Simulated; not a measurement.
## Geometry relaxation of Si₂H₄F₂

System: Si₂H₄F₂.
Method: RKS PBE0-D4/def2-TZVP.

Figures and captions count atoms from 1; the log counts them from 0 in places.

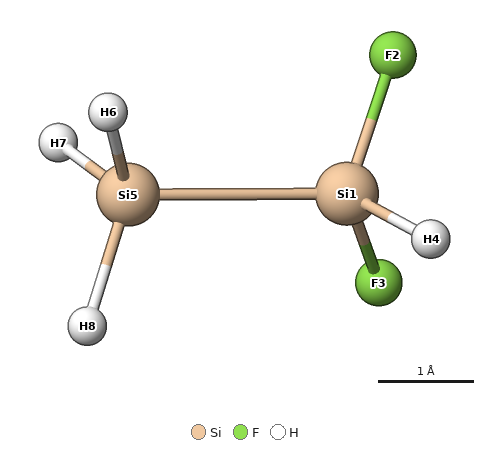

Figure 1. The starting structure (ball-and-stick view, seen at a tilt; atoms are numbered from 1 in the order of the input).

The input:
```yaml
crystal:
  periodic: [false, false, false]
  atoms:
    - {symbol: Si, position_ang: [-0.815385, -0.965095, 0.172167]}
    - {symbol: F, position_ang: [-1.150765, -1.436391, 1.654238]}
    - {symbol: F, position_ang: [0.490668, -1.810236, -0.264758]}
    - {symbol: H, position_ang: [-1.908935, -1.439238, -0.706266]}
    - {symbol: Si, position_ang: [-0.343030, 1.328996, 0.130310]}
    - {symbol: H, position_ang: [-1.598214, 2.022694, 0.525692]}
    - {symbol: H, position_ang: [0.737776, 1.644928, 1.093569]}
    - {symbol: H, position_ang: [0.026224, 1.722618, -1.251110]}
basis:
  gaussian: {orbitals: def2-TZVP}
hamiltonian: {xc: pbe0, dispersion: d4}
relax: {f_tol: 0.005, max_steps: 200}
```

Run on 8 threads of Intel Xeon @ 2.50GHz, 31 GiB of memory available, shared host.

Launch command:
```bash
dft run in.yaml --threads 8 --pin off --events-out ev --progress --plain --max-ram 19148MiB
```

What the program printed:
```
Functional definition: PBE0
  name "PBE0"
  cite "Adamo & Barone, J. Chem. Phys. 110, 6158 (1999) doi:10.1063/1.478522"
  cite "Perdew, Burke & Ernzerhof, Phys. Rev. Lett. 77, 3865 (1996) doi:10.1103/PhysRevLett.77.3865"
  parent pbe
  parameter a = 0.25
  parameter kappa = 0.804
  parameter beta = 0.06672455060314922
  exchange = (1 - a)*pbe_x(kappa = kappa, mu = beta*pi^2/3) + a*exact_x
  correlation = pbe_c(beta = beta)
1024 factors; their error is unknown
mean field evaluation 1: about -21245.9503 eV, gradient 4.2e1 eV
mean field evaluation 2: about -21242.6809 eV, gradient 6.6e1 eV
mean field evaluation 4: about -21248.4088 eV, gradient 9.4e-1 eV
mean field evaluation 8: about -21248.4124 eV, gradient 9.5e-3 eV
mean field evaluation 16: about -21248.5006 eV, gradient 3.0e-5 eV
mean field -21248.50064322 eV, -780.8679958871 hartree, gradient 3.0e-5 eV, S^2 0.000000; 0 other end points of the search recorded, 0 dependent functions left out
the calculation of the forces begins
reference -21248.50067428 eV, -780.8679970287 hartree; 25, 25 occupied and 135, 135 virtual orbitals, 1024 factors
relax step   1: F+E_penalty+E_count = -21248.62799614 eV  Δ(F+E_penalty+E_count) = +0.000e0 eV  max|allowed force component| = 6.822e-1 eV/Å  Δτ_max = 0.0000 Å  (25 SCF iters, accepted)
these checks for a lower state are left out or cut short: starts, cluster_reference, orbital_swaps, neighbouring_geometries, increment
1024 factors; their error is unknown
mean field -21248.51063211 eV, -780.8683629723 hartree, gradient 2.7e-5 eV, S^2 0.000000; 0 other end points of the search recorded, 0 dependent functions left out
the calculation of the forces begins
reference -21248.51066314 eV, -780.8683641125 hartree; 25, 25 occupied and 135, 135 virtual orbitals, 1024 factors
relax step   2: F+E_penalty+E_count = -21248.63804579 eV  Δ(F+E_penalty+E_count) = -1.005e-2 eV  max|allowed force component| = 3.973e-1 eV/Å  Δτ_max = 0.0345 Å  (26 SCF iters, accepted)
these checks for a lower state are left out or cut short: starts, cluster_reference, orbital_swaps, neighbouring_geometries, increment
1024 factors; their error is unknown
mean field -21248.51556412 eV, -780.8685442203 hartree, gradient 8.7e-6 eV, S^2 0.000000; 0 other end points of the search recorded, 0 dependent functions left out
the calculation of the forces begins
reference -21248.51559515 eV, -780.8685453607 hartree; 25, 25 occupied and 135, 135 virtual orbitals, 1024 factors
relax step   3: F+E_penalty+E_count = -21248.64308852 eV  Δ(F+E_penalty+E_count) = -5.043e-3 eV  max|allowed force component| = 1.012e-1 eV/Å  Δτ_max = 0.0334 Å  (27 SCF iters, accepted)
these checks for a lower state are left out or cut short: starts, cluster_reference, orbital_swaps, neighbouring_geometries, increment
1024 factors; their error is unknown
mean field evaluation 32: about -21248.4258 eV, gradient 7.2e-4 eV
mean field -21248.51616534 eV, -780.8685663146 hartree, gradient 2.5e-5 eV, S^2 0.000000; 0 other end points of the search recorded, 0 dependent functions left out
the calculation of the forces begins
reference -21248.51619637 eV, -780.8685674551 hartree; 25, 25 occupied and 135, 135 virtual orbitals, 1024 factors
relax step   4: F+E_penalty+E_count = -21248.64369468 eV  Δ(F+E_penalty+E_count) = -6.062e-4 eV  max|allowed force component| = 1.736e-2 eV/Å  Δτ_max = 0.0083 Å  (28 SCF iters, accepted)
these checks for a lower state are left out or cut short: starts, cluster_reference, orbital_swaps, neighbouring_geometries, increment
1024 factors; their error is unknown
mean field -21248.51624606 eV, -780.8685692812 hartree, gradient 2.4e-5 eV, S^2 0.000000; 0 other end points of the search recorded, 0 dependent functions left out
the calculation of the forces begins
reference -21248.51627709 eV, -780.8685704215 hartree; 25, 25 occupied and 135, 135 virtual orbitals, 1024 factors
relax step   5: F+E_penalty+E_count = -21248.64378043 eV  Δ(F+E_penalty+E_count) = -8.575e-5 eV  max|allowed force component| = 8.566e-3 eV/Å  Δτ_max = 0.0079 Å  (28 SCF iters, accepted)
these checks for a lower state are left out or cut short: starts, cluster_reference, orbital_swaps, neighbouring_geometries, increment
1024 factors; their error is unknown
mean field -21248.51625806 eV, -780.8685697219 hartree, gradient 1.7e-5 eV, S^2 0.000000; 0 other end points of the search recorded, 0 dependent functions left out
the calculation of the forces begins
reference -21248.51628909 eV, -780.8685708623 hartree; 25, 25 occupied and 135, 135 virtual orbitals, 1024 factors
relax step   6: F+E_penalty+E_count = -21248.64379105 eV  Δ(F+E_penalty+E_count) = -1.062e-5 eV  max|allowed force component| = 8.939e-4 eV/Å  Δτ_max = 0.0035 Å  (22 SCF iters, accepted)
these checks for a lower state are left out or cut short: starts, cluster_reference, orbital_swaps, neighbouring_geometries, increment
1024 factors; their error is unknown
mean field -21248.51626403 eV, -780.8685699415 hartree, gradient 2.1e-5 eV, S^2 0.000000; 0 other end points of the search recorded, 0 dependent functions left out
the calculation of the forces begins
reference -21248.51629506 eV, -780.8685710818 hartree; 25, 25 occupied and 135, 135 virtual orbitals, 1024 factors
relax step   7: F+E_penalty+E_count = -21248.64379682 eV  Δ(F+E_penalty+E_count) = -5.774e-6 eV  max|allowed force component| = 4.461e-3 eV/Å  Δτ_max = 0.0051 Å  (28 SCF iters, accepted)
1024 factors; their error is unknown
mean field evaluation 64: about -21248.4258 eV, gradient 1.3e-1 eV
```

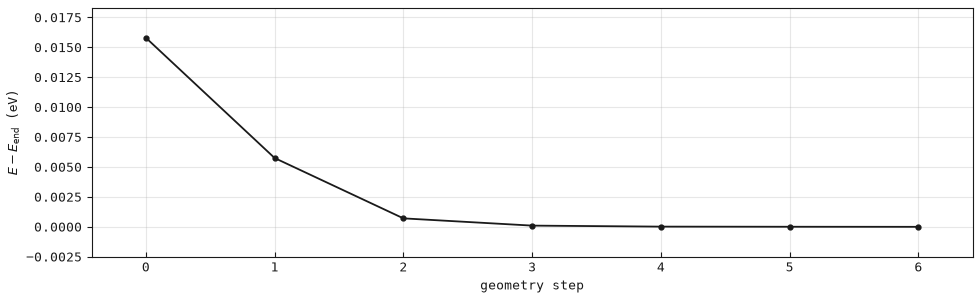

Figure 2. Progress of the relaxation, step by step (the first geometry is step 0 here and step 1 in the log).

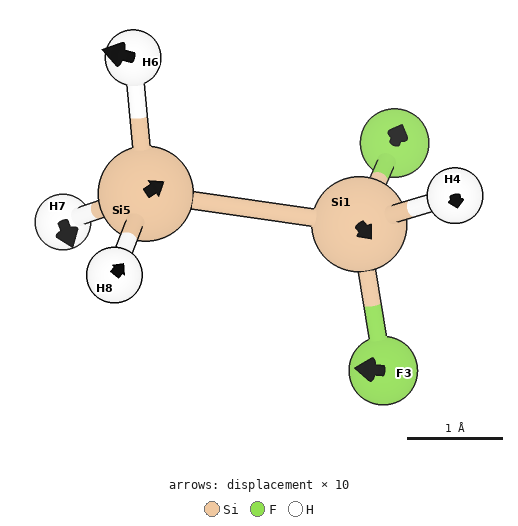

Figure 3. The starting structure with the displacements as black arrows, magnified 10 times (ball-and-stick view, seen at a tilt). The two geometries are laid on each other by the best rigid fit. H6 moves most after the best rigid fit: 0.037 Å. By element the largest moves are H 0.037 Å, F 0.034 Å, Si 0.024 Å. Among the contacts that change: Si1–F3 1.616 → 1.593 Å. Among the angles that change: Si1–Si5–H6 106.4° → 109.0°. After 6 geometry steps the energy has fallen by 0.016 eV. The largest force component goes from 0.68 to 0.0045 eV/Å. (Atoms are counted from 1 in the order of the input.)

```
mean field -21248.51626403 eV, -780.8685699415 hartree, gradient 2.0e-5 eV, S^2 0.000000; 1 other end points of the search recorded, 0 dependent functions left out
the calculation of the forces begins
reference -21248.51629506 eV, -780.8685710818 hartree; 25, 25 occupied and 135, 135 virtual orbitals, 1024 factors
Total energy: -21248.64382785 eV, -780.8732578254 hartree
Atom 0 at    -0.805610    -0.983993     0.167849 Å, force     0.000259    -0.004461     0.003015 eV/Å
Atom 1 at    -1.176375    -1.432911     1.651136 Å, force     0.001454     0.001313    -0.004252 eV/Å
Atom 2 at     0.507235    -1.785702    -0.247683 Å, force    -0.002367     0.001716     0.001237 eV/Å
Atom 3 at    -1.900929    -1.444397    -0.717721 Å, force     0.000267     0.000290    -0.000088 eV/Å
Atom 4 at    -0.361726     1.315266     0.134629 Å, force     0.000328     0.000128     0.000314 eV/Å
Atom 5 at    -1.585988     2.051529     0.545085 Å, force    -0.000070     0.000390     0.000304 eV/Å
Atom 6 at     0.750365     1.630843     1.067316 Å, force    -0.000101     0.000419    -0.000426 eV/Å
Atom 7 at     0.011368     1.717642    -1.246768 Å, force     0.000230     0.000205    -0.000105 eV/Å
Dipole moment:    -0.123214     0.282210    -0.161801 e Å
```

Trajectory as extended XYZ (Å, eV, eV/Å), 7 frames, from step=1 to step=7:
```
8
Properties=species:S:1:pos:R:3:forces:R:3 step=1 energy=-21248.62800
Si   -0.8154   -0.9651    0.1722    0.6822  -0.5615  -0.2572
F    -1.1508   -1.4364    1.6542   -0.0792   0.0736   0.0865
F     0.4907   -1.8102   -0.2648   -0.4724   0.4115   0.1423
H    -1.9089   -1.4392   -0.7063   -0.0702   0.0784   0.0060
Si   -0.3430    1.3290    0.1303   -0.2022  -0.1259   0.0558
H    -1.5982    2.0227    0.5257    0.0421   0.0609  -0.0081
H     0.7378    1.6449    1.0936    0.0529   0.0321  -0.0079
H     0.0262    1.7226   -1.2511    0.0468   0.0309  -0.0173
8
Properties=species:S:1:pos:R:3:forces:R:3 step=2 energy=-21248.63805
Si   -0.8043   -0.9841    0.1614    0.3973  -0.2573  -0.0757
F    -1.1472   -1.4212    1.6535   -0.0617  -0.0200   0.0275
F     0.5043   -1.8191   -0.2583   -0.3864   0.3036   0.0775
H    -1.9120   -1.4355   -0.7134    0.0060  -0.0151   0.0109
Si   -0.3645    1.3157    0.1361    0.0004   0.0229  -0.0212
H    -1.5931    2.0562    0.5319    0.0091  -0.0431  -0.0056
H     0.7329    1.6366    1.0819    0.0237  -0.0050   0.0140
H     0.0223    1.7197   -1.2392    0.0116   0.0140  -0.0274
8
Properties=species:S:1:pos:R:3:forces:R:3 step=3 energy=-21248.64309
Si   -0.8098   -0.9850    0.1687    0.1012  -0.0340   0.0162
F    -1.1539   -1.4410    1.6565   -0.0392   0.0192  -0.0263
F     0.5026   -1.7859   -0.2563   -0.0555   0.0270  -0.0188
H    -1.9138   -1.4377   -0.7101    0.0007  -0.0190   0.0166
Si   -0.3628    1.3131    0.1328   -0.0117   0.0363   0.0134
H    -1.5913    2.0525    0.5279    0.0098  -0.0082  -0.0011
H     0.7387    1.6325    1.0763    0.0018  -0.0059   0.0106
H     0.0289    1.7198   -1.2419   -0.0071  -0.0154  -0.0107
8
Properties=species:S:1:pos:R:3:forces:R:3 step=4 energy=-21248.64369
Si   -0.8064   -0.9841    0.1679    0.0045  -0.0018   0.0033
F    -1.1609   -1.4378    1.6533   -0.0173   0.0064   0.0086
F     0.5026   -1.7863   -0.2572    0.0072   0.0010  -0.0174
H    -1.9100   -1.4414   -0.7096    0.0056  -0.0008   0.0045
Si   -0.3623    1.3157    0.1345    0.0028  -0.0026   0.0013
H    -1.5900    2.0535    0.5321    0.0001  -0.0012   0.0008
H     0.7412    1.6330    1.0769   -0.0015  -0.0004  -0.0014
H     0.0241    1.7157   -1.2440   -0.0015  -0.0008   0.0002
8
Properties=species:S:1:pos:R:3:forces:R:3 step=5 energy=-21248.64378
Si   -0.8058   -0.9844    0.1683   -0.0039   0.0086  -0.0054
F    -1.1682   -1.4348    1.6528   -0.0017  -0.0023   0.0055
F     0.5046   -1.7852   -0.2556    0.0048  -0.0040  -0.0007
H    -1.9061   -1.4430   -0.7119    0.0006  -0.0013   0.0001
Si   -0.3619    1.3151    0.1348   -0.0003   0.0007  -0.0004
H    -1.5884    2.0523    0.5369    0.0004  -0.0010   0.0007
H     0.7446    1.6323    1.0735    0.0005   0.0000  -0.0002
H     0.0194    1.7160   -1.2449   -0.0004  -0.0007   0.0004
8
Properties=species:S:1:pos:R:3:forces:R:3 step=6 energy=-21248.64379
Si   -0.8058   -0.9841    0.1680   -0.0005  -0.0009  -0.0003
F    -1.1715   -1.4339    1.6521   -0.0003   0.0002   0.0000
F     0.5056   -1.7854   -0.2524    0.0002   0.0000   0.0003
H    -1.9041   -1.4438   -0.7143    0.0005   0.0002  -0.0001
Si   -0.3618    1.3152    0.1347    0.0002   0.0006   0.0000
H    -1.5874    2.0520    0.5403   -0.0001  -0.0001   0.0004
H     0.7469    1.6317    1.0710    0.0004   0.0000  -0.0001
H     0.0163    1.7167   -1.2456   -0.0003   0.0000  -0.0002
8
Properties=species:S:1:pos:R:3:forces:R:3 step=7 energy=-21248.64380
Si   -0.8056   -0.9840    0.1678    0.0003  -0.0045   0.0030
F    -1.1764   -1.4329    1.6511    0.0015   0.0013  -0.0043
F     0.5072   -1.7857   -0.2477   -0.0024   0.0017   0.0012
H    -1.9009   -1.4444   -0.7177    0.0003   0.0003  -0.0001
Si   -0.3617    1.3153    0.1346    0.0003   0.0001   0.0003
H    -1.5860    2.0515    0.5451   -0.0001   0.0004   0.0003
H     0.7504    1.6308    1.0673   -0.0001   0.0004  -0.0004
H     0.0114    1.7176   -1.2468    0.0002   0.0002  -0.0001
```

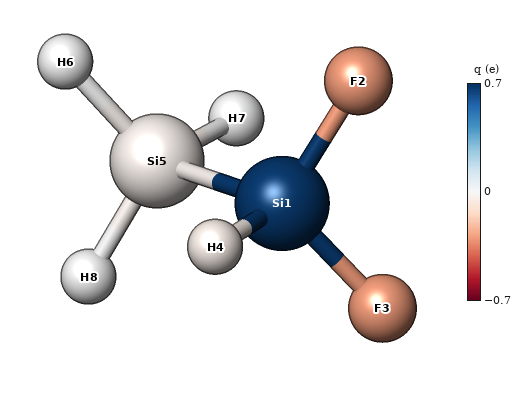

Figure 4. Mulliken charges, as the colour of each atom (ball-and-stick view, seen at a tilt; atoms are numbered from 1 in the order of the input; Mulliken charges depend strongly on the basis). By element: Si −0.03 to +0.67, F −0.30 and H −0.04 to +0.01 e.

Results in brief:

- outcome: converged
- total energy: −21248.6438 eV
- mean-field energy: −21248.5163 eV
- dispersion energy: −0.1275 eV
- SCF solution under orbital rotations: stable
- largest force (length of the vector) at the end: 0.005 eV/Å
- dipole moment: 1.67 D
- wall time: 6.5 s (CPU time 38 s)
- peak memory: 0.54 GiB
